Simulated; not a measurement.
# C₄H₄Se: one molecule under many settings, part 2 of 2

Gaussian basis; the settings change from run to run. Earlier steps stand in the parts before.

## Step 7: B2GP-PLYP/pcseg-2

Options: finite nuclei.

File in.yaml:

```yaml
crystal:
  periodic: [false, false, false]
  atoms:
    - {symbol: C, position_ang: [0.171683, 0.961230, 0.118320]}
    - {symbol: C, position_ang: [0.974192, -0.194328, -0.095643]}
    - {symbol: C, position_ang: [0.280888, -1.356105, -0.205394]}
    - {symbol: Se, position_ang: [-1.540768, -1.075159, -0.038945]}
    - {symbol: C, position_ang: [-1.163237, 0.723316, 0.180199]}
    - {symbol: H, position_ang: [0.589886, 1.954772, 0.224683]}
    - {symbol: H, position_ang: [2.054355, -0.153958, -0.165998]}
    - {symbol: H, position_ang: [0.676167, -2.347105, -0.368305]}
    - {symbol: H, position_ang: [-1.954567, 1.440939, 0.334085]}
basis:
  gaussian: {orbitals: pcseg-2, nuclear_model: gaussian}
hamiltonian: {xc: {name: B2GP-PLYP}}
output: {forces: true}
```

Command:

```sh
> dft run in.yaml --threads 4 --pin off --events-out ev --progress --plain --max-ram 10444MiB
```

Standard output, cut to the lines that bear on the results:

```text
Functional definition: B2GP-PLYP
  name "B2GP-PLYP"
  cite "Karton, Tarnopolsky, Lamère, Schatz & Martin, J. Phys. Chem. A 112, 12868 (2008) doi:10.1021/jp801805p"
  cite "Becke, Phys. Rev. A 38, 3098 (1988) doi:10.1103/PhysRevA.38.3098"
  cite "Lee, Yang & Parr, Phys. Rev. B 37, 785 (1988) doi:10.1103/PhysRevB.37.785"
[...]
1338 factors; integrals over basis functions are off by at most 1.2e-3 eV
[...]
mean field -69535.12488938 eV, -2555.3687070843 hartree, gradient 3.3e-6 eV, S^2 0.000000; 0 other end points of the search recorded, 0 dependent functions left out
13 core orbitals not correlated: weight in the atoms' cores, before any rotation towards them, 1.000 or more for the frozen orbitals, at most 0.000 for the correlated occupied ones
reference -69535.12501192 eV, -2555.3687115874 hartree; 18, 18 occupied and 188, 188 virtual orbitals, 1338 factors
second order -26.87791739 eV of doubles, -0.00000000 eV of singles
[...]
Total energy: -69544.80106218 eV, -2555.7242998759 hartree
Atom 0 at     0.171683     0.961230     0.118320 Å, force     0.240407     0.224600     0.017057 eV/Å
Atom 1 at     0.974192    -0.194328    -0.095643 Å, force     0.295785     0.145005    -0.002020 eV/Å
Atom 2 at     0.280888    -1.356105    -0.205394 Å, force     0.075917    -0.322772    -0.049440 eV/Å
Atom 3 at    -1.540768    -1.075159    -0.038945 Å, force    -0.152192    -0.105206    -0.002635 eV/Å
Atom 4 at    -1.163237     0.723316     0.180199 Å, force    -0.276432     0.184710     0.042944 eV/Å
Atom 5 at     0.589886     1.954772     0.224683 Å, force    -0.071752    -0.179979    -0.020002 eV/Å
Atom 6 at     2.054355    -0.153958    -0.165998 Å, force    -0.194315    -0.003472     0.012864 eV/Å
Atom 7 at     0.676167    -2.347105    -0.368305 Å, force    -0.061827     0.177036     0.028292 eV/Å
Atom 8 at    -1.954567     1.440939     0.334085 Å, force     0.144409    -0.119922    -0.027060 eV/Å
Dipole moment:     0.066100     0.045596     0.001667 e Å
```

It took 14 s on 4 threads of Arm Neoverse V1, shared host; peak memory 0.73 GiB.

Largest force 0.335 eV/Å, dipole 0.39 D.

## Step 8: B2PLYP/cc-pVDZ

This run has unrestricted orbitals, density fitting with cc-pVTZ-jkfit.

in.yaml, as its differences from that of step 7:

```diff
@@ -13,4 +13,4 @@
 basis:
-  gaussian: {orbitals: pcseg-2, nuclear_model: gaussian}
-hamiltonian: {xc: {name: B2GP-PLYP}}
-output: {forces: true}
+  gaussian: {orbitals: cc-pVDZ, fitting: {mean_field: cc-pVTZ-jkfit}}
+magnetization: {spin_polarized: true, initial_magnetization: 0}
+hamiltonian: {xc: {name: B2PLYP}}
```

Same command.

Standard output, cut to the lines that bear on the results:

```text
Functional definition: B2PLYP
  name "B2PLYP"
  cite "Grimme, J. Chem. Phys. 124, 034108 (2006) doi:10.1063/1.2148954"
  cite "Becke, Phys. Rev. A 38, 3098 (1988) doi:10.1103/PhysRevA.38.3098"
  cite "Lee, Yang & Parr, Phys. Rev. B 37, 785 (1988) doi:10.1103/PhysRevB.37.785"
[...]
643 factors; integrals over basis functions are off by at most 3.4e-2 eV
[...]
mean field -69539.36989138 eV, -2555.5247080304 hartree, gradient 5.1e-6 eV, S^2 0.000000; 2 other end points of the search recorded, 0 dependent functions left out
13 core orbitals not correlated: weight in the atoms' cores, before any rotation towards them, 1.000 or more for the frozen orbitals, at most 0.000 for the correlated occupied ones
reference -69539.37003223 eV, -2555.5247132063 hartree; 18, 18 occupied and 72, 72 virtual orbitals, 643 factors
second order -22.48277619 eV of doubles, -0.00000000 eV of singles
Total energy: -69545.44038180 eV, -2555.7477944384 hartree
```

It took 3 s on 4 threads of Arm Neoverse V1, shared host.

⟨S²⟩ 0.000.

## Step 9: B2PLYP/def2-SVP

This run has atoms shaken by 0.08 Å, the search for lower states set to off.

File in.yaml:

```yaml
crystal:
  periodic: [false, false, false]
  atoms:
    - {symbol: C, position_ang: [0.197592, 1.055407, -0.066828]}
    - {symbol: C, position_ang: [1.223996, -0.192356, -0.117978]}
    - {symbol: C, position_ang: [0.311532, -1.322833, -0.160241]}
    - {symbol: Se, position_ang: [-1.334539, -0.912222, -0.027540]}
    - {symbol: C, position_ang: [-1.198402, 0.812174, 0.289115]}
    - {symbol: H, position_ang: [0.561996, 1.857164, 0.361520]}
    - {symbol: H, position_ang: [2.049811, -0.232187, -0.153001]}
    - {symbol: H, position_ang: [0.624034, -2.275124, -0.401824]}
    - {symbol: H, position_ang: [-2.011959, 1.347694, 0.476191]}
basis:
  gaussian: {orbitals: def2-SVP}
hamiltonian: {xc: {name: B2PLYP}}
scf: {lower_state_search: off}
```

Same command.

Standard output, cut to the lines that bear on the results:

```text
Functional definition: B2PLYP
  name "B2PLYP"
  cite "Grimme, J. Chem. Phys. 124, 034108 (2006) doi:10.1063/1.2148954"
  cite "Becke, Phys. Rev. A 38, 3098 (1988) doi:10.1103/PhysRevA.38.3098"
  cite "Lee, Yang & Parr, Phys. Rev. B 37, 785 (1988) doi:10.1103/PhysRevB.37.785"
[...]
1099 factors; integrals over basis functions are off by at most 1.2e-3 eV
[...]
mean field -69523.66438644 eV, -2554.9475413695 hartree, gradient 4.4e-6 eV, S^2 0.000000; 0 other end points of the search recorded, 0 dependent functions left out
13 core orbitals not correlated: weight in the atoms' cores, before any rotation towards them, 1.000 or more for the frozen orbitals, at most 0.000 for the correlated occupied ones
reference -69523.66452386 eV, -2554.9475464195 hartree; 18, 18 occupied and 77, 77 virtual orbitals, 1099 factors
second order -25.95617616 eV of doubles, -0.00000000 eV of singles
Total energy: -69530.67269142 eV, -2555.2050918271 hartree
Checks for a lower state left out: stability, starts, cluster_reference, orbital_swaps, neighbouring_geometries, increment
```

Wall time 1.1 s (4 threads of Arm Neoverse V1, shared host).

## Step 10: BLYP/def2-mTZVPP

This run has charge -1, multiplicity 2.

File in.yaml:

```yaml
crystal:
  periodic: [false, false, false]
  atoms:
    - {symbol: C, position_ang: [0.171683, 0.961230, 0.118320]}
    - {symbol: C, position_ang: [0.974192, -0.194328, -0.095643]}
    - {symbol: C, position_ang: [0.280888, -1.356105, -0.205394]}
    - {symbol: Se, position_ang: [-1.540768, -1.075159, -0.038945]}
    - {symbol: C, position_ang: [-1.163237, 0.723316, 0.180199]}
    - {symbol: H, position_ang: [0.589886, 1.954772, 0.224683]}
    - {symbol: H, position_ang: [2.054355, -0.153958, -0.165998]}
    - {symbol: H, position_ang: [0.676167, -2.347105, -0.368305]}
    - {symbol: H, position_ang: [-1.954567, 1.440939, 0.334085]}
basis:
  gaussian: {orbitals: def2-mTZVPP}
total_charge: -1
magnetization: {spin_polarized: true, initial_magnetization: 1}
hamiltonian: {xc: {name: BLYP}}
output: {forces: true}
```

Same command.

Standard output, cut to the lines that bear on the results:

```text
Functional definition: BLYP
  name "BLYP"
  cite "Becke, Phys. Rev. A 38, 3098 (1988) doi:10.1103/PhysRevA.38.3098"
  cite "Lee, Yang & Parr, Phys. Rev. B 37, 785 (1988) doi:10.1103/PhysRevB.37.785"
[...]
1338 factors; their error is unknown
[...]
mean field -69560.98503128 eV, -2556.3190497705 hartree, gradient 2.5e-5 eV, S^2 0.753380; 5 other end points of the search recorded, 0 dependent functions left out
[...]
reference -69560.98534204 eV, -2556.3190611908 hartree; 32, 31 occupied and 100, 101 virtual orbitals, 1338 factors
Total energy: -69560.98534204 eV, -2556.3190611908 hartree
Atom 0 at     0.171683     0.961230     0.118320 Å, force     2.660236     0.021510    -0.183491 eV/Å
Atom 1 at     0.974192    -0.194328    -0.095643 Å, force     0.956730     2.474476     0.269534 eV/Å
Atom 2 at     0.280888    -1.356105    -0.205394 Å, force     0.696336    -2.498030    -0.389676 eV/Å
Atom 3 at    -1.540768    -1.075159    -0.038945 Å, force    -2.564567    -1.769703    -0.061187 eV/Å
Atom 4 at    -1.163237     0.723316     0.180199 Å, force    -2.100355     1.529045     0.356810 eV/Å
Atom 5 at     0.589886     1.954772     0.224683 Å, force     0.175713     0.266053     0.023706 eV/Å
Atom 6 at     2.054355    -0.153958    -0.165998 Å, force     0.311661     0.070319    -0.012362 eV/Å
Atom 7 at     0.676167    -2.347105    -0.368305 Å, force     0.049499    -0.215848    -0.032955 eV/Å
Atom 8 at    -1.954567     1.440939     0.334085 Å, force    -0.185254     0.122177     0.029621 eV/Å
Dipole moment:    -0.275412    -0.190077    -0.006437 e Å
```

Wall time 4.7 s (4 threads of Arm Neoverse V1, shared host).

Largest force 3.117 eV/Å, ⟨S²⟩ 0.753.

## Step 11: The runs in one table

| level | charge | multiplicity | geometry | functions | energy (eV) | time |
| --- | --- | --- | --- | --- | --- | --- |
| BLYP/def2-TZVP | 1 | 2 | relaxed, point charge | 196 | -69552.898 | 12 s |
| revPBE0/def2-mTZVPP | 0 | 1 | relaxed | 132 | -69557.690 | 2.4 s |
| r2SCAN/def2-mTZVPP | 0 | 1 | relaxed | 132 | -69560.644 | 3 s |
| wB97/def2-mTZVPP | -1 | 2 | relaxed | 132 | -69564.940 | 5 s |
| wB97M-V/def2-mTZVPP | 0 | 1 | shaken | 132 | -69556.118 | 7 s |
| B2GP-PLYP/pcseg-2 | 0 | 1 | relaxed | 219 | -69544.801 | 14 s |
| B2PLYP/cc-pVDZ | 0 | 1 | relaxed | 103 | -69545.440 | 3 s |
| B2PLYP/def2-SVP | 0 | 1 | shaken | 108 | -69530.673 | 1.1 s |
| BLYP/def2-mTZVPP | -1 | 2 | relaxed | 132 | -69560.985 | 4.7 s |

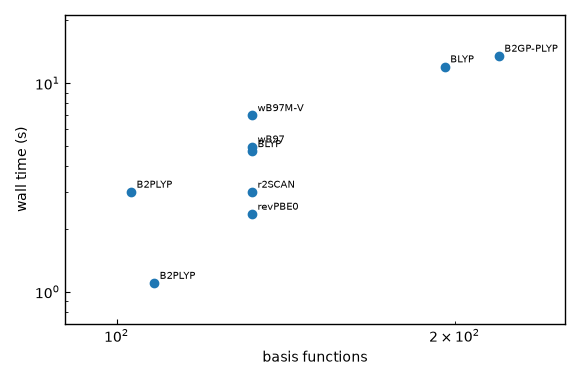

Wall time against the number of basis functions (shared host).

## Step 12: Results

This closing draws on all 2 parts.

| quantity | value |
| --- | --- |
| runs | 9 |
| quickest | B2PLYP/def2-SVP, 1.1 s |
| slowest | B2GP-PLYP/pcseg-2, 14 s |
| spread of total energies, same state and geometry | 15.8 eV |
| dipole, same state and geometry | 0.39 to 0.39 D |

B2GP-PLYP/pcseg-2 took 12 times as long as B2PLYP/def2-SVP. The jobs differ in tasks and options as well as level. Total energies at one charge and spin differ by 16 eV between levels, so only differences within one level mean anything. At the PBE0-D4/def2-TZVP geometry and in the same state, runs without warnings or point charges leave forces up to 0.50 eV/Å (r2SCAN/def2-mTZVPP), against 10.8 eV/Å where the atoms were moved. At that geometry and state the dipole changes by 2 % between the lowest and highest value.
